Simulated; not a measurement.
# Magnetic order in a calculation of Sr₂MoO₄

Sr₂MoO₄ in the tetragonal space group I4/mmm. Collinear spins, PBEsol+U. Red arrows stand for moments up, blue ones for moments down; the arrows' direction in space is only a way to draw them. Other atoms are drawn small. Thin lines mark a cell that repeats in the calculation.

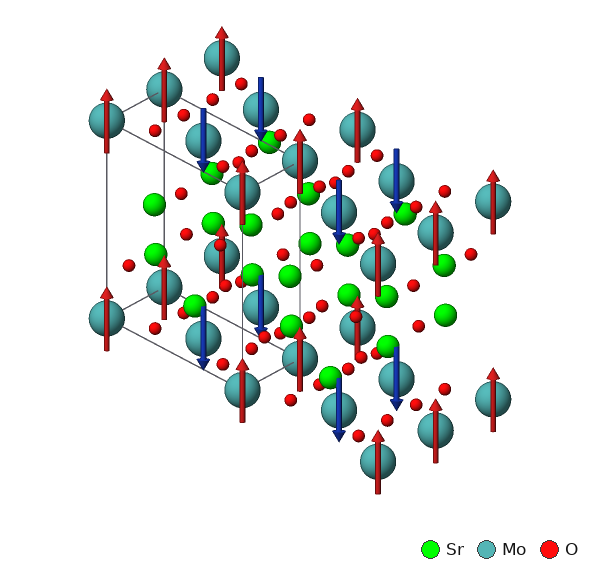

The Mo atoms carry 0.62 μB each, as the program attributes them to the atoms. Counted once each, as many moments point up as down, so the order is antiferromagnetic; the picture shows some atoms more than once. Seen from any one Mo atom, all four Mo at 3.89 Å are antiparallel; all four Mo at 5.51 Å are parallel. One run doesn't tell whether another order has a lower energy.

Measured cost: 87 s on 4 threads of Arm Neoverse V1, shared host (SCF, PBEsol+U, spin-polarised, Sr2MoO4, 14 atoms, k-mesh 8×8×4, cutoff 420 eV).
